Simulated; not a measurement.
# NH− (quartet): correlated methods under varied settings at distance N1–H2 = 2.402 Å

Aim: run NH− (quartet) at one geometry under a spread of methods and options, and see what each costs and gives.

Computed with an electronic-structure code, Gaussian basis. Level: the settings change from run to run.

13 further runs of the same task are left out: 12 that didn't finish, 1 set aside as unsound or not needed. Runs told in other sessions of the task aren't counted.

## 1. What is computed

The geometry derives from a PBE0/def2-TZVPD stationary point (not a proven minimum). One bond is set to the value named and the two fragments are kept rigid.

2 atoms, charge -1, spin multiplicity 4.

Atoms are counted from 1 here; the program's logs count them from 0.

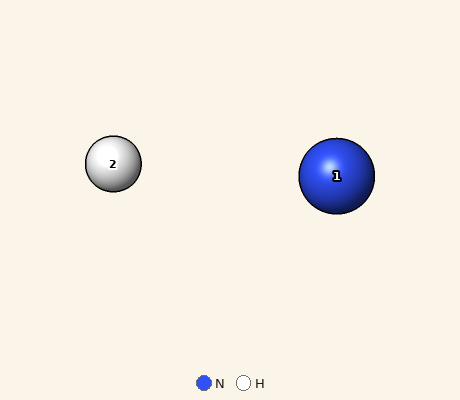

The structure; nitrogen blue, hydrogen white; atoms are numbered from 1 in the order of the file.

Geometry (Å):

```xyz
2
charge -1, multiplicity 4
N     0.00000    0.00000    0.00000
H     0.00000    0.00000    2.40200
```

## 2. CASCI(7,6)/cc-pVDZ

in.yaml reads:

```yaml
crystal:
  periodic: [false, false, false]
  atoms:
    - {symbol: N, position_ang: [0.000000, 0.000000, 0.000000]}
    - {symbol: H, position_ang: [0.000000, 0.000000, 2.402000]}
basis:
  gaussian: {orbitals: cc-pVDZ}
total_charge: -1
magnetization: {spin_polarized: false, initial_magnetization: 3}
correlation: {active_space: {window: {electrons: 7, orbitals: 6}, fixed_orbitals: true, states: [{multiplicity: 4, weights: [1, 1]}]}}
output: {forces: true}
```

On the command line:

```bash
dft run in.yaml --threads 1 --pin off --events-out ev --progress --plain --max-ram 2393MiB
```

Log:

```text
Functional definition: HF
  name "HF"
  cite "Fock, Z. Phys. 61, 126 (1930) doi:10.1007/BF01340294"
  parent pbe
  exchange = exact_x
  correlation = 0
294 factors; integrals over basis functions are off by at most 1.1e-7 eV
mean field evaluation 1: about -1488.6125 eV, gradient 2.6e1 eV
mean field evaluation 2: about -1488.6174 eV, gradient 2.6e1 eV
mean field evaluation 4: about -1491.6956 eV, gradient 9.4e0 eV
mean field evaluation 8: about -1492.1977 eV, gradient 1.3e-1 eV
mean field evaluation 16: about -1490.1263 eV, gradient 2.7e-2 eV
mean field evaluation 32: about -1490.1215 eV, gradient 6.4e-1 eV
mean field -1492.19852070 eV, -54.8372841874 hartree, gradient 3.2e-6 eV, S^2 3.750000; 4 other end points of the search recorded, 0 dependent functions left out
reference -1492.19852070 eV, -54.8372841874 hartree; 6, 3 occupied and 13, 16 virtual orbitals, 294 factors
state -1492.50656847 eV, -54.8486047340 hartree
state -1487.99613166 eV, -54.6828492386 hartree
the calculation of the forces begins
Total energy: -1490.25135007 eV, -54.7657269863 hartree
Atom 0 at     0.000000     0.000000     0.000000 Å, force    -0.000000    -0.000000    -0.571196 eV/Å
Atom 1 at     0.000000     0.000000     2.402000 Å, force    -0.000000     0.000000     0.571196 eV/Å
Dipole moment:     0.000000     0.000000    -0.675608 e Å
```

It took 0.18 s on 1 thread of AMD EPYC 7B13, shared host.

From the report: 32 determinants; active occupations (of the averaged states) 2.00, 1.50, 1.48, 1.00, 1.00, 0.02.

## 3. MP2 on UHF/6-31++G**

in.yaml reads:

```yaml
crystal:
  periodic: [false, false, false]
  atoms:
    - {symbol: N, position_ang: [0.000000, 0.000000, 0.000000]}
    - {symbol: H, position_ang: [0.000000, 0.000000, 2.402000]}
basis:
  gaussian: {orbitals: "6-31++G**"}
total_charge: -1
magnetization: {spin_polarized: true, initial_magnetization: 3}
correlation: {method: mp2, electrons: valence}
```

The command is unchanged.

Log:

```text
Functional definition: HF
  name "HF"
  cite "Fock, Z. Phys. 61, 126 (1930) doi:10.1007/BF01340294"
  parent pbe
  exchange = exact_x
  correlation = 0
228 factors; integrals over basis functions are off by at most 6.8e-4 eV
mean field evaluation 1: about -1490.1436 eV, gradient 2.0e1 eV
mean field evaluation 2: about -1490.1450 eV, gradient 2.0e1 eV
mean field evaluation 4: about -1493.0121 eV, gradient 1.4e0 eV
mean field evaluation 8: about -1493.0468 eV, gradient 9.2e-2 eV
mean field evaluation 16: about -1493.0484 eV, gradient 1.8e-6 eV
mean field evaluation 32: about -1489.1465 eV, gradient 1.1e-5 eV
mean field evaluation 64: about -1489.0115 eV, gradient 3.7e0 eV
mean field evaluation 96: about -1493.0484 eV, gradient 5.0e-5 eV
mean field -1493.04839081 eV, -54.8685163376 hartree, gradient 1.8e-6 eV, S^2 3.776216; 7 other end points of the search recorded, 0 dependent functions left out
1 core orbitals not correlated: weight in the atoms' cores, before any rotation towards them, 1.000 or more for the frozen orbitals, at most 0.000 for the correlated occupied ones
reference -1493.04839081 eV, -54.8685163376 hartree; 5, 2 occupied and 19, 22 virtual orbitals, 228 factors
second order -2.57859912 eV of doubles, -0.00000000 eV of singles
Total energy: -1495.62698992 eV, -54.9632781073 hartree
```

Run time: 0.21 s. Hardware: 1 thread of AMD EPYC 7B13, shared host.

From the report: ⟨S²⟩ of the determinant 3.776 (pure quartet: 3.75).

## 4. CISD/def2-SVP

in.yaml reads:

```yaml
crystal:
  periodic: [false, false, false]
  atoms:
    - {symbol: N, position_ang: [0.000000, 0.000000, 0.000000]}
    - {symbol: H, position_ang: [0.000000, 0.000000, 2.402000]}
basis:
  gaussian: {orbitals: def2-SVP}
total_charge: -1
magnetization: {spin_polarized: false, initial_magnetization: 3}
correlation: {active_space: {ras: {orbitals: [3, 3, 13], electrons: 9, max_holes: 2, max_particles: 2}, fixed_orbitals: true}}
```

The command is unchanged.

Log:

```text
Functional definition: HF
  name "HF"
  cite "Fock, Z. Phys. 61, 126 (1930) doi:10.1007/BF01340294"
  parent pbe
  exchange = exact_x
  correlation = 0
194 factors; integrals over basis functions are off by at most 8.9e-4 eV
mean field evaluation 1: about -1487.1155 eV, gradient 2.6e1 eV
mean field evaluation 2: about -1487.1213 eV, gradient 2.6e1 eV
mean field evaluation 4: about -1490.1866 eV, gradient 9.5e0 eV
mean field evaluation 8: about -1490.7062 eV, gradient 1.5e-1 eV
mean field evaluation 16: about -1488.7534 eV, gradient 2.1e-2 eV
mean field evaluation 32: about -1488.8132 eV, gradient 7.4e-1 eV
mean field evaluation 64: about -1490.7010 eV, gradient 7.1e-1 eV
mean field -1490.70707906 eV, -54.7824747179 hartree, gradient 1.8e-6 eV, S^2 3.750000; 6 other end points of the search recorded, 0 dependent functions left out
reference -1490.70707906 eV, -54.7824747179 hartree; 6, 3 occupied and 13, 16 virtual orbitals, 194 factors
state -1493.88514850 eV, -54.8992666155 hartree
Total energy: -1493.88514850 eV, -54.8992666155 hartree
```

It took 0.66 s on 1 thread of AMD EPYC 7B13, shared host.

From the report: 5,473 determinants.

## 5. CCSDT(Q)/B on ROHF/def2-SVP

in.yaml: that of step 4 with these lines changed.

```diff
@@ -9,2 +9,2 @@
 magnetization: {spin_polarized: false, initial_magnetization: 3}
-correlation: {active_space: {ras: {orbitals: [3, 3, 13], electrons: 9, max_holes: 2, max_particles: 2}, fixed_orbitals: true}}
+correlation: {method: ccsdt_q_b, electrons: outside_noble_gas}
```

The command is unchanged.

Log:

```text
Functional definition: HF
  name "HF"
  cite "Fock, Z. Phys. 61, 126 (1930) doi:10.1007/BF01340294"
  parent pbe
  exchange = exact_x
  correlation = 0
296 factors; integrals over basis functions are off by at most 2.1e-7 eV
mean field evaluation 1: about -1487.1155 eV, gradient 2.6e1 eV
mean field evaluation 2: about -1487.1213 eV, gradient 2.6e1 eV
mean field evaluation 4: about -1490.1866 eV, gradient 9.5e0 eV
mean field evaluation 8: about -1490.7063 eV, gradient 1.5e-1 eV
mean field evaluation 16: about -1490.1845 eV, gradient 9.5e0 eV
mean field evaluation 32: about -1489.1854 eV, gradient 1.3e1 eV
mean field evaluation 64: about -1488.7517 eV, gradient 1.8e-2 eV
mean field evaluation 96: about -1488.7517 eV, gradient 2.5e-3 eV
mean field evaluation 128: about -1488.7517 eV, gradient 5.1e-2 eV
mean field -1490.70709839 eV, -54.7824754281 hartree, gradient 1.8e-6 eV, S^2 3.750000; 6 other end points of the search recorded, 0 dependent functions left out
mean field evaluation 160: about -1488.8590 eV, gradient 4.9e-1 eV
determinant -1490.70709839 eV, -54.7824754281 hartree, with singles and doubles -1493.92617213 eV, -54.9007742063 hartree
determinant -1488.75173810 eV, -54.7106172631 hartree, with singles and doubles -1491.92709977 eV, -54.8273096520 hartree
1 core orbitals not correlated: weight in the atoms' cores, before any rotation towards them, 1.000 or more for the frozen orbitals, at most 0.000 for the correlated occupied ones
reference -1490.70709839 eV, -54.7824754281 hartree; 5, 2 occupied and 13, 16 virtual orbitals, 296 factors
second order -2.48205293 eV of doubles, -0.08629911 eV of singles
cycle   1  -2.99523550 eV  change   -4.2e-1 eV  update   6.0e-2
cycle   2  -3.19923728 eV  change   -2.0e-1 eV  update   2.9e-2
cycle   3  -3.23457981 eV  change   -3.5e-2 eV  update   2.4e-2
cycle   4  -3.25478744 eV  change   -2.0e-2 eV  update   1.8e-2
cycle   5  -3.25830800 eV  change   -3.5e-3 eV  update   4.8e-3
cycle   6  -3.26005068 eV  change   -1.7e-3 eV  update   1.4e-3
cycle   7  -3.25934267 eV  change    7.1e-4 eV  update   3.9e-4
cycle   8  -3.25935540 eV  change   -1.3e-5 eV  update   1.0e-4
cycle   9  -3.25938989 eV  change   -3.4e-5 eV  update   3.5e-5
cycle  10  -3.25938885 eV  change    1.0e-6 eV  update   1.6e-5
cycle  11  -3.25939752 eV  change   -8.7e-6 eV  update   7.0e-6
cycle  12  -3.25939709 eV  change    4.3e-7 eV  update   2.4e-6
cycle  13  -3.25939618 eV  change    9.1e-7 eV  update   1.0e-6
cycle  14  -3.25939522 eV  change    9.7e-7 eV  update   3.6e-7
cycle  15  -3.25939519 eV  change    2.2e-8 eV  update   1.1e-7
perturbative correction -0.00111713 eV, -0.0000410537 hartree
Total energy: -1493.96761071 eV, -54.9022970458 hartree
```

It took 1.9 s on 1 thread of AMD EPYC 7B13, shared host.

From the report: correlation -3.2605 eV; T1 0.057; largest double amplitude 0.06.

## 6. NEVPT4(SD)(3,9)/def2-SVP

in.yaml reads:

```yaml
crystal:
  periodic: [false, false, false]
  atoms:
    - {symbol: N, position_ang: [0.000000, 0.000000, 0.000000]}
    - {symbol: H, position_ang: [0.000000, 0.000000, 2.402000]}
basis:
  gaussian: {orbitals: def2-SVP, point_charges: [{charge: 1.00, position_ang: [3.814, -0.725, -0.290]}]}
total_charge: -1
magnetization: {spin_polarized: false, initial_magnetization: 3}
correlation: {method: fic_nevpt4_sd, electrons: outside_noble_gas, active_space: {window: {electrons: 3, orbitals: 9}}}
```

The command is unchanged.

Log:

```text
Functional definition: HF
  name "HF"
  cite "Fock, Z. Phys. 61, 126 (1930) doi:10.1007/BF01340294"
  parent pbe
  exchange = exact_x
  correlation = 0
194 factors; integrals over basis functions are off by at most 8.9e-4 eV
mean field evaluation 1: about -1490.3067 eV, gradient 2.5e1 eV
mean field evaluation 2: about -1490.3125 eV, gradient 2.5e1 eV
mean field evaluation 4: about -1491.4751 eV, gradient 1.6e1 eV
mean field evaluation 8: about -1492.4874 eV, gradient 1.7e0 eV
mean field evaluation 16: about -1492.5374 eV, gradient 7.2e-3 eV
mean field evaluation 32: about -1493.8428 eV, gradient 2.8e-6 eV
mean field evaluation 64: about -1493.0384 eV, gradient 1.7e0 eV
mean field evaluation 96: about -1492.5757 eV, gradient 5.7e-1 eV
mean field -1493.84282401 eV, -54.8977112192 hartree, gradient 2.8e-6 eV, S^2 3.750000; 8 other end points of the search recorded, 0 dependent functions left out
reference -1493.84282401 eV, -54.8977112192 hartree; 6, 3 occupied and 13, 16 virtual orbitals, 194 factors
state -1494.26893924 eV, -54.9133706651 hartree
state -1494.26893924 eV, -54.9133706651 hartree; corrected -1497.10753533 eV, -55.0176871473 hartree
Total energy: -1497.10753533 eV, -55.0176871473 hartree
```

Wall time 2.8 s (1 thread of AMD EPYC 7B13, shared host); peak memory 0.41 GiB.

From the report: 84 determinants; active occupations 1.00, 1.00, 1.00, 0.00, 0.00, 0.00, 0.00, 0.00, 0.00.

## 7. The runs in one table

Where basis and cores are those of an earlier FCI/6-31++G** run (-1496.4678 eV), and the records show the same count of frozen orbitals and kind of state, the miss against it is given; a blank cell means that this couldn't be shown.

| level | correlated | functions | energy (eV) | from FCI (meV) | time |
| --- | --- | --- | --- | --- | --- |
| CASCI(7,6)/cc-pVDZ (mean of several states) |  | 19 | -1490.2514 |  | 0.18 s |
| MP2 on UHF/6-31++G** | valence | 25 | -1495.6270 | 840.8 | 0.21 s |
| CISD/def2-SVP | all | 19 | -1493.8851 |  | 0.66 s |
| CCSDT(Q)/B on ROHF/def2-SVP | outside noble gas | 19 | -1493.9676 |  | 1.9 s |
| NEVPT4(SD)(3,9)/def2-SVP (beside a point charge) | outside noble gas | 19 | -1497.1075 |  | 2.8 s |

## 8. What came out

| quantity | value |
| --- | --- |
| runs | 5 |
| quickest | CASCI(7,6)/cc-pVDZ (mean of several states), 0.18 s |
| slowest | NEVPT4(SD)(3,9)/def2-SVP (beside a point charge), 2.8 s |

What this shows: Total energies in different bases, with other cores or another treatment of relativity can't be set against each other. NEVPT4(SD)(3,9)/def2-SVP (beside a point charge) took 16 times as long as CASCI(7,6)/cc-pVDZ (mean of several states); the jobs differ in more than the method.
